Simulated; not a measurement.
# Single-point calculation of LiBH₂S

- system: LiBH₂S
- method: RKS PBE-D4/def2-TZVPP

The geometry is a minimum found at another level. The geometry comes from this level: PBE0-D4/def2-TZVP.

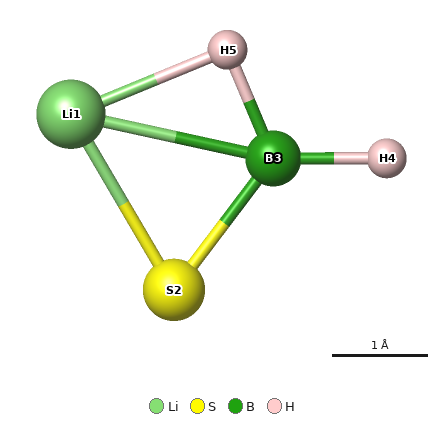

Fig. 1: The structure (ball-and-stick view, seen on its broad side; atoms are numbered from 1 in the order of the input). Sticks mark near contacts.

Input file
```yaml
crystal:
  periodic: [false, false, false]
  atoms:
    - {symbol: Li, position_ang: [1.035671, -0.402849, 1.276368]}
    - {symbol: S, position_ang: [-0.485698, -1.450825, 0.165046]}
    - {symbol: B, position_ang: [-0.268488, 0.188904, -0.370230]}
    - {symbol: H, position_ang: [-0.859974, 0.740319, -1.249992]}
    - {symbol: H, position_ang: [0.578489, 0.924440, 0.178808]}
basis:
  gaussian: {orbitals: def2-TZVPP}
hamiltonian: {xc: pbe, dispersion: d4}
```

Machine: 2 threads of Arm Neoverse V2, 95 GiB of memory available, shared host.

Command:
```bash
dft run in.yaml --threads 2 --pin off --events-out ev --progress --plain --max-ram 4352MiB
```

What the program printed
```
Functional definition: PBE
  name "PBE"
  cite "Perdew, Burke & Ernzerhof, Phys. Rev. Lett. 77, 3865 (1996) doi:10.1103/PhysRevLett.77.3865"
  parent pbe
  parameter kappa = 0.804
  parameter beta = 0.06672455060314922
  exchange = pbe_x(kappa = kappa, mu = beta*pi^2/3)
  correlation = pbe_c(beta = beta)
716 factors; their error is unknown
mean field evaluation 1: about -11739.2366 eV, gradient 4.1e1 eV
mean field evaluation 2: about -11731.3350 eV, gradient 6.2e1 eV
mean field evaluation 4: about -11744.3944 eV, gradient 7.0e0 eV
mean field evaluation 8: about -11744.5337 eV, gradient 2.1e-1 eV
mean field evaluation 16: about -11744.5257 eV, gradient 2.5e-5 eV
mean field -11744.52568273 eV, -431.6033581150 hartree, gradient 2.5e-5 eV, S^2 0.000000; 0 other end points of the search recorded, 0 dependent functions left out
reference -11744.52572543 eV, -431.6033596841 hartree; 13, 13 occupied and 107, 107 virtual orbitals, 716 factors
Total energy: -11744.60121657 eV, -431.6061339322 hartree
```

Key numbers

```json
{"quantity": "outcome", "value": "converged"}
{"quantity": "total energy", "value": "−11744.6012 eV"}
{"quantity": "mean-field energy", "value": "−11744.5257 eV"}
{"quantity": "dispersion energy", "value": "−0.0755 eV"}
{"quantity": "SCF solution under orbital rotations", "value": "stable"}
{"quantity": "wall time", "value": "0.85 s (CPU time 1.6 s)"}
{"quantity": "peak memory", "value": "0.11 GiB"}
```
